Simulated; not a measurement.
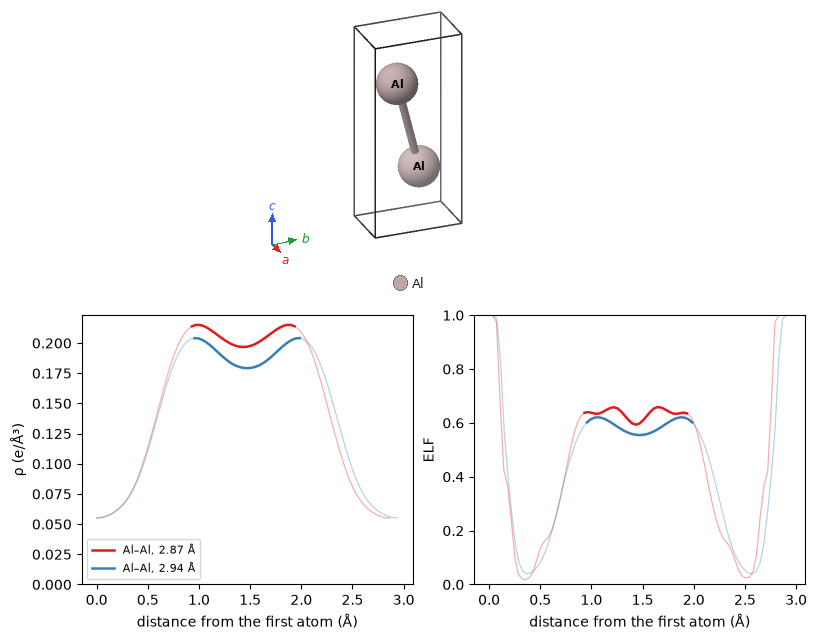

Figure. Al. Valence pseudo-density and ELF along straight lines between neighbouring atoms. Thin, pale parts lie inside the atomic spheres. The structure is drawn too.

Space group P6₃/mmc; a structure from a database of computed crystals, not necessarily the ambient phase; computed pressure about −5 GPa in this cell; PAW files of the earlier set (soft_1).

Level of theory: DFT LDA, scalar-relativistic, plane waves, PAW.

The density is the valence pseudo-density of a PAW calculation; it isn't the true density close to the nuclei.

Input file:

```
crystal:
  lattice:
    - [2.8655, 0.0, 0.0]
    - [-1.43275, 2.4815957946, 0.0]
    - [0.0, 0.0, 4.862]
  atoms:
    - { symbol: Al, position: [0.6666666667, 0.3333333333, 0.75] }
    - { symbol: Al, position: [0.3333333333, 0.6666666667, 0.25] }
basis:
  ecutwfc: 420
kpoints:
  mp_grid: { grid: [18, 18, 10] }
hamiltonian:
  xc: lda
  pseudopotentials: { kind: paw, paw: { folder: soft_1 } }
scf:
  occupations: { method: gaussian, width: 0.15 }
output:
  forces: true
  stress: true
  eigenvalues: true
  write_density: true
  write_potential: true
  elf: true
  volumetric_format: npy
```

Command:

```sh
dft run input.yaml --threads 1 --pin off --max-ram 2048MiB --backend cpu --events-out ev --progress --plain --runs-dir out
```

Below, planes, directions and counts refer to the conventional cell (a = 2.87 Å, b = 2.87 Å, c = 4.86 Å, α = 90.00°, β = 90.00°, γ = 120.00°).

What can be read from the curves?

Al–Al (2.87 Å): the density is about 0.2 e/Å³ at the midpoint; the ELF peaks at about 0.65 between the atoms.
Al–Al (2.94 Å): ρ is about 0.18 e/Å³ halfway; the ELF peaks at about 0.60 between the atoms.

Run time: a run of the LDA single point behind this (2 atoms in its input) took 4 s of wall time on one thread of Arm Neoverse V2, with a peak memory of 0.32 GiB. The host was shared, so the time is rough. The program was a development build.
